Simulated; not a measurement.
# V_Cl in ThCl4 (I4_1/amd), charge 0, part 2 of 2

How does the lattice of ThCl4 (I4_1/amd) respond to V_Cl at charge 0, and which states lie at the filling edge? The model is a cell of 80 host atoms with 1 Cl taken out.

Plane-wave PAW DFT, PBEsol; relaxation and single points of a defect supercell.

So far: The structure; Geometry, PBEsol.

## Step 2: Geometry, PBEsol (continued)

Level of this step: plane-wave PAW DFT, PBEsol; relaxation of all atoms of a supercell; PAW set soft_1.

Relaxation path:

```csv
step,energy less that of the first step (eV),largest force component (eV/Å)
1,0.0000,0.9230
2,-0.3890,0.8163
3,-0.7009,0.3542
4,-0.7230,0.0725
5,-0.7248,0.0197
```

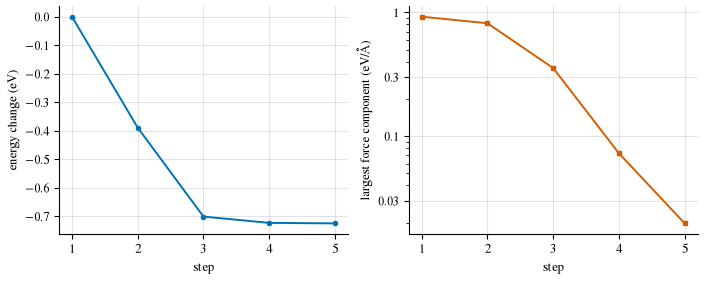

Energy and largest force along the relaxation.

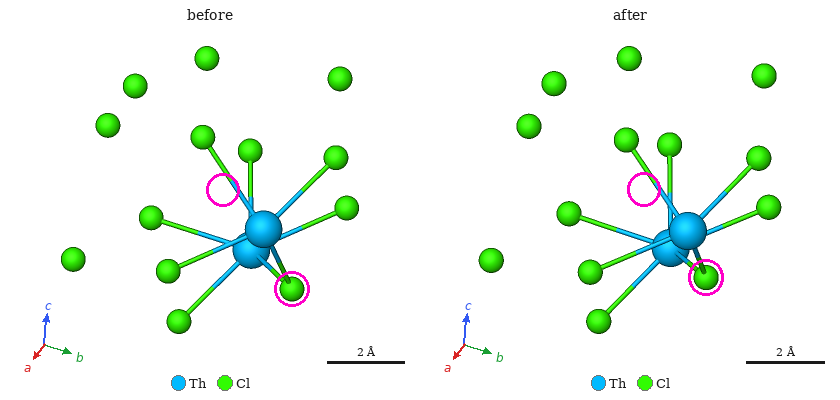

Before and after: the atoms that start within 5 Å of the centre. Cl75, which moves most, is ringed if it is among them. A ring with no atom in it marks the empty centre. Bonds to atoms that aren't drawn are left out.

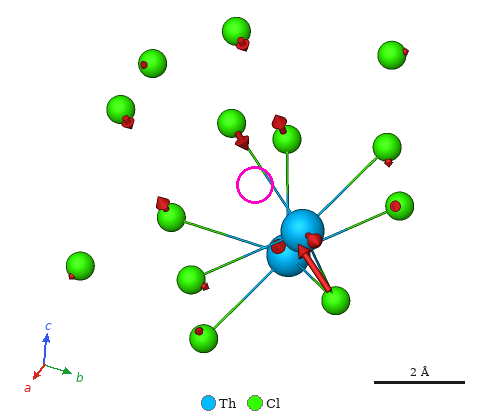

Displacements in the relaxation from the typed sites near the centre, exaggerated, the mean shift taken out; the longest in the cell stands for 0.37 Å. A ring marks the centre wherever it is empty. Bonds to atoms that aren't drawn are left out.

The atoms that moved most (Å, from the sites as typed, ahead of the random displacement, the mean shift of all atoms taken out):

```csv
atom,dx,dy,dz,length
Cl75,0.012,0.100,-0.359,0.373
Th70,0.001,0.146,0.173,0.226
Cl14,0.003,0.177,-0.046,0.183
Cl58,0.000,-0.116,0.096,0.150
Th71,-0.002,-0.087,-0.122,0.149
Cl37,0.006,0.123,0.058,0.136
Cl10,-0.007,0.121,-0.053,0.133
Cl57,-0.002,-0.111,0.042,0.119
```

The largest force component ends at 0.0197 eV/Å, within the tolerance of 0.02 eV/Å. The energy fell by 0.72 eV, counted from the randomly displaced start.

Neighbours of the ideal centre at the end:

```csv
atom,distance (Å)
Th71,2.774
Cl75,2.789
Cl58,3.022
Th70,3.107
Cl57,3.379
Cl54,3.380
Cl14,3.510
Cl10,3.553
Cl53,3.604
Cl79,3.604
```

## Step 3: Levels and charges at this geometry

The energy is taken again at one point at (¼, ¼, ¼), on the same structure. This run also reports how far each state near the gap is spread, and the spin density at the nuclei.

The sampling is now one point at (¼, ¼, ¼).

Input file q0_M1.semi/input.yaml:

```yaml
crystal:
  checkpoint: "../q0_M1.relax.run"
  host: checkpoint
basis:
  ecutwfc: 420
  xc_grid: 2
hamiltonian:
  xc: pbesol
  pseudopotentials: { kind: paw, paw: { folder: soft_1 }, xc_functional: pbe }
kpoints:
  mp_grid: { grid: [1, 1, 1], shift: [0.25, 0.25, 0.25] }
magnetization:
  spin_polarized: true
  initial_magnetization: 1
  spin_locking: { lock_magnetization: hard }
scf:
  occupations: { method: fixed }
  max_iter: 80
output:
  forces: true
  charged_corrections:
    epsilon: [4.05, 4.05, 3.65]
    static_epsilon: [11.69, 11.69, 6.61]
    defect_position: [0.620686, 0.46344, 0.657247]
  eigenvalues: true
  eigenstates: { localisation: true }
  populations: true
  efg: {}
  write_density: true
  write_potential: true
  volumetric_format: npy
checkpoint:
  read: "../q0_M1.relax.run"
  write: "../q0_M1.semi.run"
  compress: false
  write_wavefunctions: false
  write_every: 100000
```

Command:

```console
$ dft run input.yaml --threads 4 --pin off --max-ram 17899MiB --backend cpu --events-out ev --progress --plain --runs-dir out
```

Numbers of over 12 decimals in the logs are rounded to 6 here.

The program printed:

```text
[...]
crystal.checkpoint: the structure is that of <dir>, a `relax` run, at its step 5: its result, under pbesol at a charge of 0 e; 79 atoms read, 0 with a starting moment; crystal.structure_sha256 for this input is
Th: projections on atomic orbitals take those of the free atom [Xe 4f14 5d10] 5f0 6s2 6p6 6d2 7s2, of charge +0.00 (hamiltonian.pseudopotentials.projection_atoms); [...]
Th: output.efg is read without spin–orbit coupling, which moves field gradients at and beside such atoms by some per cent and up to a factor of two; PAW files take it under magnetization.noncollinear and magnetization.spin_orbit
[...]
Crystal: 79 atoms, lattice volume = 2140.224 Å³
Basis set: ecut = 420 eV, 41909 PW (Γ), exchange–correlation on 192×192×192 points (8 copies of the dense FFT grid, shifted against one another)
Bands: 396, of which v1, the nominal top of the filled ones, is band 317 counted from 1 (316 counted from 0)
Symmetry: 1 space group operations
[...]
k-points: 1
[...]
Stability of the state it starts from, as read at its close in the collinear treatment: not read negative (Ritz values of 1 − χ₀K, real part plus size of imaginary part, from 1.1 to 1.2, by its mixing steps under no symmetry); [...]
Starting moments: Σ|m| = 1 μB on 79 of 79 sites; this step starts from the density that it was given
[...]
iter 1 solved again at ethr=7.08e-7 eV; its pass at ethr=3.10e-3 eV (dr2=4.48e-3 eV) is discarded
[...]
SCF iter  10: F=-275986.891155 eV  HF=-275986.891155 eV  |F-HF|=5.01e-9  |Δ(HF+E_count)|=   2.91e-8  Δρ=2.62e-7 (↑2.62e-7 ↓1.78e-7)  dr2=9.40e-9  dr2_m=1.47e-10  M=1.000 μB ∫|m|=1.095 μB  ethr=7.49e-12  ⟨swp⟩=10.0  Hψ=4795  notcnv=0
SCF 1 converged in 10 iterations: F = -275986.891155 eV  dr2 = 9.40e-9
[...]
SCF converged after 10 iterations
[...]
Magnetization: 1.0000 μB (317.0000 up, 316.0000 down)
Absolute magnetization: 1.0935 μB (∫|ρ↑−ρ↓|, with the PAW one-centre terms)
[...]
Per-site moments (μB) at R_I (Å): [(0.020672, 1.116406), (0.029100, 1.117029), (-0.000366047, 1.115526), [... 76 left out ...]
Free energy (F): -275986.891155 eV
[...]
Internal energy: -275986.891155 eV  (E = F + TS)
E sigma→0 (E₀):  -275986.891155 eV
Fermi energy:    7.742124 (↑ 7.742124, ↓ 3.821071) eV
[...]
--- Forces (eV/Å), atoms counted from 1 ---
  atom   1  Th     0.00143416    -0.00798715    -0.00460460
  atom   2  Th     0.01072310     0.01314586    -0.00190933
  [... 7 atoms left out ...]
  atom  10  Cl     0.01219597     0.00181642     0.00072817
  [... 3 atoms left out ...]
  atom  14  Cl    -0.01262813     0.00141211     0.00103972
  [... 38 atoms left out ...]
  atom  53  Cl    -0.01419538    -0.00133542     0.00684740
  atom  54  Cl     0.01603458    -0.00091726    -0.01026977
  [... 2 atoms left out ...]
  atom  57  Cl    -0.01717344    -0.00056244    -0.00922526
  atom  58  Cl     0.00044643     0.00542301    -0.00397046
  [... 11 atoms left out ...]
  atom  70  Th     0.00286664    -0.01522318     0.00188418
  atom  71  Th     0.00056724    -0.03945625    -0.00211927
  [... 3 atoms left out ...]
  atom  75  Cl    -0.00150460    -0.00334086     0.02513465
  [... 3 atoms left out ...]
  atom  79  Cl     0.01290387    -0.00027295     0.00800111
  max |Σ_I F_I| component: 4.65e-5 eV/Å
--- PAW observables at the nuclei: V_zz in 10²¹ V/m², potentials from the cell's mean, atoms counted from 1 ---
  [... 18 lines on atoms farther from the defect left out ...]
  atom  10  Cl V_zz =    +5.046092   η = 0.1122   by run symmetry: allowed
            electrostatic potential = -1775.909770 V   contact ρ = 24198.451801 e/Å³   contact ρ_s (e/Å³): all electrons -0.013434, valence -0.014455
  [... 6 lines on atoms farther from the defect left out ...]
  atom  14  Cl V_zz =    +5.045983   η = 0.1613   by run symmetry: allowed
[...]
atom  53  Cl V_zz =    +5.298409   η = 0.3415   by run symmetry: allowed
[...]
atom  54  Cl V_zz =    +5.338954   η = 0.2883   by run symmetry: allowed
[...]
atom  57  Cl V_zz =    +5.332566   η = 0.2810   by run symmetry: allowed
[...]
atom  58  Cl V_zz =    +5.592620   η = 0.5019   by run symmetry: allowed
[...]
atom  70  Th V_zz =   +19.745508   η = 0.0109   by run symmetry: allowed
[...]
atom  71  Th V_zz =   +27.694468   η = 0.2650   by run symmetry: allowed
[...]
atom  75  Cl V_zz =    +6.107255   η = 0.3889   by run symmetry: allowed
[...]
atom  79  Cl V_zz =    +5.321758   η = 0.3553   by run symmetry: allowed
[...]
--- Band table (eV) ---
[...]
--- Löwdin populations: 79 sites ---
  site symbol       q [e]    m [muB]
     0     Th     11.2678     0.0312
     1     Th     11.2667     0.0424
  [... 7 atoms left out ...]
     9     Cl      7.1521    -0.0027
  [... 3 atoms left out ...]
    13     Cl      7.1524    -0.0028
  [... 38 atoms left out ...]
    52     Cl      7.1578    -0.0017
    53     Cl      7.1666    -0.0005
  [... 2 atoms left out ...]
    56     Cl      7.1664    -0.0005
    57     Cl      7.1635    -0.0007
  [... 11 atoms left out ...]
    69     Th     11.3087     0.2716
    70     Th     11.2845     0.3988
  [... 3 atoms left out ...]
    74     Cl      7.1314    -0.0000
  [... 3 atoms left out ...]
    78     Cl      7.1578    -0.0017
  spilling = 0.003242 (of n_electrons = 633.000000)
```

The job ended after 2.9 min (4 threads of Arm Neoverse V2, shared host; peak memory 7.5 GiB; 11 min of CPU time).

Reading the cycles: dr2 is the Hartree energy of the density residual (eV), the measure of convergence; HF is the Harris–Foulkes estimate of the energy, which meets the free energy F at convergence.

Under PBEsol at one point at (¼, ¼, ¼) the largest force component on this structure is 0.04 eV/Å.

States next to the filling edge at the first k-point, on the run's own zero (eigenstates.tsv). The participation number counts the atoms that a state is spread over, of 79; bands count from 0.

```csv
spin,band,energy (eV),occupation,participation,largest share on,share
down,310,3.660,1.00,31.6,Cl16,0.09
down,311,3.675,1.00,28.3,Cl3,0.10
down,312,3.769,1.00,45.6,Cl72,0.05
down,313,3.794,1.00,45.5,Cl68,0.05
down,314,3.807,1.00,43.2,Cl56,0.06
down,315,3.821,1.00,40.1,Cl26,0.05
down,316,7.882,0.00,10.0,Th12,0.24
down,317,7.889,0.00,13.5,Th42,0.16
down,318,7.893,0.00,13.5,Th12,0.15
down,319,7.896,0.00,14.4,Th12,0.13
down,320,7.897,0.00,14.3,Th12,0.15
up,311,3.674,1.00,28.6,Cl3,0.10
up,312,3.768,1.00,45.9,Cl72,0.04
up,313,3.793,1.00,45.5,Cl68,0.05
up,314,3.806,1.00,43.2,Cl56,0.06
up,315,3.820,1.00,40.1,Cl26,0.05
up,316,7.742,1.00,7.3,Th71,0.30
up,317,7.877,0.00,11.7,Th12,0.21
up,318,7.883,0.00,14.9,Th41,0.12
up,319,7.885,0.00,14.7,Th22,0.14
up,320,7.888,0.00,15.3,Th12,0.12
up,321,7.891,0.00,15.4,Th12,0.15
```

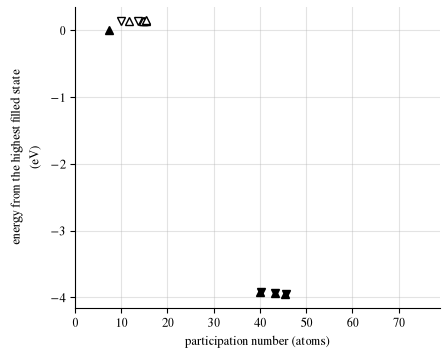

States next to the filling edge at the first k-point: energy against spread. Filled marks are occupied, open marks empty; triangles up and down are the spins.

Under PBEsol at one point at (¼, ¼, ¼), the highest filled state is spin up, spread over 7 of 79 atoms, and the lowest empty one, 0.14 eV above it, is spin up, spread over 12 of 79 atoms.

Löwdin populations of the atoms near the centre, and their excess over far atoms of the same element, which can also hold differences between inequivalent host sites (the log counts sites from 0):

```csv
atom,distance from the centre (Å),electrons,excess
Th71,2.77,11.284,0.024
Cl75,2.79,7.131,-0.023
Cl58,3.02,7.163,0.009
Th70,3.11,11.309,0.049
Cl57,3.38,7.166,0.012
Cl54,3.38,7.167,0.012
Cl14,3.51,7.152,-0.002
Cl10,3.55,7.152,-0.003
```

The largest moments in the atoms' spheres: Th71 0.17, Th70 0.10, Th22 0.04, Th32 0.03, Th2 0.03, Th31 0.02 μB.

Isotropic hyperfine couplings from the contact spin densities (Fermi contact term with core polarisation, no dipolar part), the largest:

```csv
atom,isotope,distance from the centre (Å),contact spin density (e/Å³),A (MHz)
Th71,229Th,2.77,2.05,43.8
Th70,229Th,3.11,0.750,16.0
Th22,229Th,5.78,0.497,10.6
Th2,229Th,6.24,0.179,3.8
Th32,229Th,6.23,0.171,3.6
Cl75,35Cl,2.79,-0.0414,-2.7
Cl58,35Cl,3.02,0.0367,2.4
Cl9,35Cl,5.36,0.0348,2.3
Cl38,35Cl,5.43,0.0292,1.9
Cl35,35Cl,5.43,0.0287,1.9
```

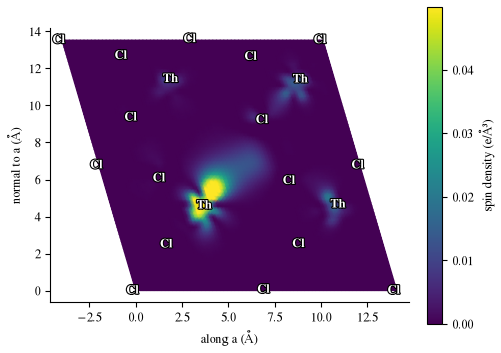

Spin density in the ac plane at fractional y = 0.463, through the centre, with atoms of Cl and Th within 0.45 Å of it.

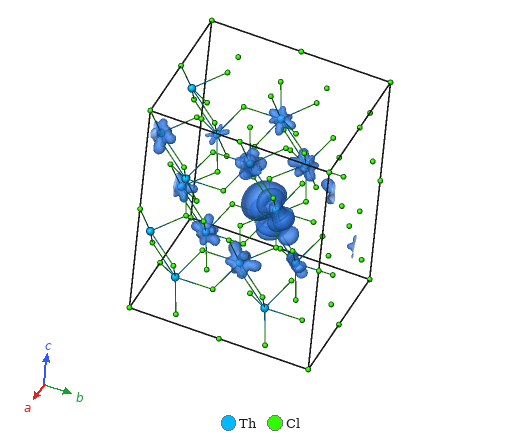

Surface of spin density = 0.0038 e/Å³, which holds about 70 % of the integral of its size. Bonds to atoms that aren't drawn are left out.

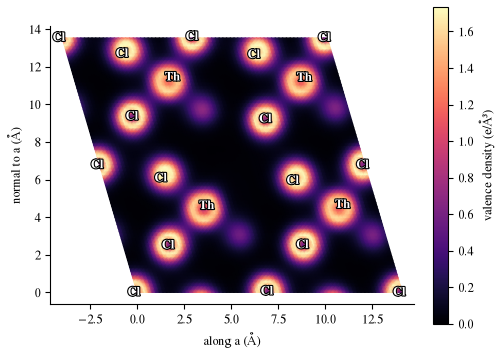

Valence density in the ac plane at fractional y = 0.463, through the centre, with atoms of Cl and Th within 0.45 Å of it. It is the smooth field of the valence electrons, not physical close to the nuclei.

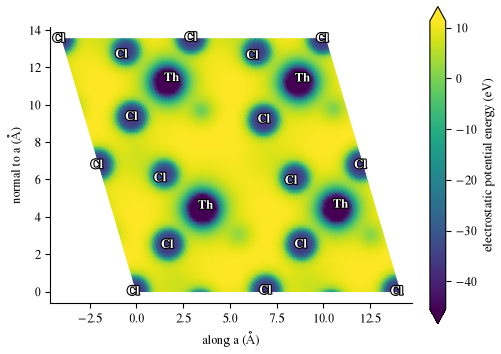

Electrostatic potential energy in the ac plane at fractional y = 0.463, through the centre, with atoms of Cl and Th within 0.45 Å of it. With pseudopotentials it is smooth inside the atoms' cores, unlike the true potential.

From the caveats of place-levels on the PBEsol run of this state at one point at (¼, ¼, ¼), each cut to its opening words:

- charge 0 (1 μB): its displacements don't fall off away from the defect: farther atoms stand 0.023 Å off the host's places

## Step 4: What came out

```
charge                                                                 : 0
total moment                                                           : 1.00 μB, locked in the input
energy gained in the first finished relaxation of this state as set up : 0.72 eV, from the randomly displaced start
largest displacement from the ideal sites                              : 0.37 Å
atoms nearest to the centre                                            : Th 2.77, Cl 2.79, Cl 3.02, Th 3.11, Cl 3.38, Cl 3.38 Å
highest filled state at the first k-point                              : spin up, spread over 7 of 79 atoms
lowest empty state at the first k-point                                : 0.14 eV above it, spin up, spread over 12 of 79 atoms
largest moment in an atom's sphere                                     : 0.17 μB on Th71, 2.8 Å from the centre
largest contact hyperfine coupling                                     : 44 MHz (229Th, Th71)
```

At charge 0 the cell relaxes by 0.72 eV from its start (a figure that depends in part on that start) in its first finished relaxation; after the last one (PBEsol) atoms stand up to 0.37 Å from the ideal sites; at the first k-point the highest filled state is spread over 7 of 79 atoms and the lowest empty one lies 0.14 eV above it. place-levels (PBEsol) holds charge 0 at 1 μB, and puts (+1/0) at 3.61 eV and (0/−1) at 3.81 eV (with band filling) above the valence top, with a gap of 3.73 eV. The energy fell by 0.725 eV from the randomly displaced start; against the sites as typed, Cl75 ends farthest off, by 0.37 Å, once the mean shift is taken out. Keep in mind: one k-point off the zone centre stands for the whole zone; PBEsol makes the gap too small and tends to spread out bound carriers; spin–orbit coupling, which can matter with heavy atoms, is left out.

[Logs are printed without paths, hosts, clocks, repeated set-up lines and the standing remarks that a program may print on its own settings, such as how far it seeks lower states.]

[Hosts, paths, dates, database ids (printed as entryN), source tags and the programs' standing remarks are cut or masked in the printed files.]

[A defect's name tells the site on which it was built; relaxed atoms can leave that site.]

[For some hosts the program warned that the k-mesh of the response run may be too coarse for force constants and the static dielectric constant; such warnings are not shown here.]
